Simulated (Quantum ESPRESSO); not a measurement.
# Structure of CaMn₂P₂

CaMn₂P₂, trigonal, space group P3̄m1 (No. 164), with a = 3.693 Å and c = 6.554 Å. Cell and atoms were relaxed with LDA in Quantum ESPRESSO.

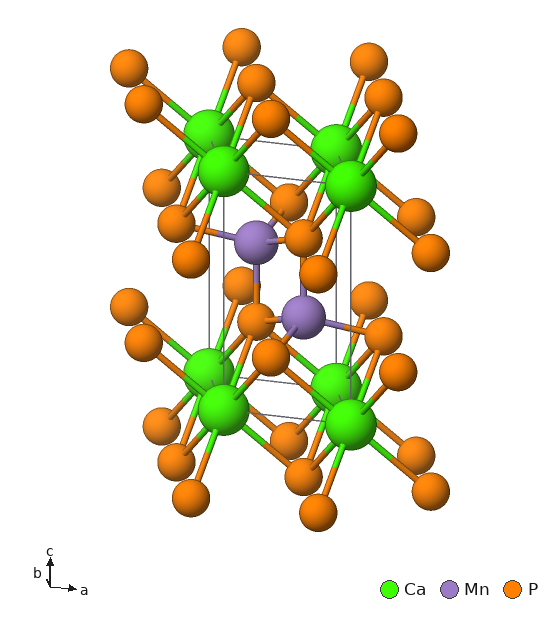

Thin lines mark the conventional cell. Atoms beyond the cell are drawn where they complete the neighbours of those inside.

Each Ca has six P neighbours, 2.86 Å away, at the corners of a distorted octahedron. Each Mn has four P neighbours, 2.17–2.21 Å away, at the corners of a tetrahedron. The CaP₆ octahedra share edges with one another. The MnP₄ tetrahedra share edges and corners with one another. Each P is bound to three Ca and four Mn. Taken together, the bonds run through the whole crystal in three dimensions.

With 1 formula unit in a cell of 77.4 Å³ the density is 4.55 g/cm³.

Run time: 9 min on 8 MPI ranks of Arm Neoverse V2, shared host (Quantum ESPRESSO's pw.x, cell relaxation, LDA, spin-polarised, CaMn2P2, 5 atoms, k-mesh 9×9×4, cutoff 612.3 eV).

[This study's Quantum ESPRESSO runs used version 7.5.]
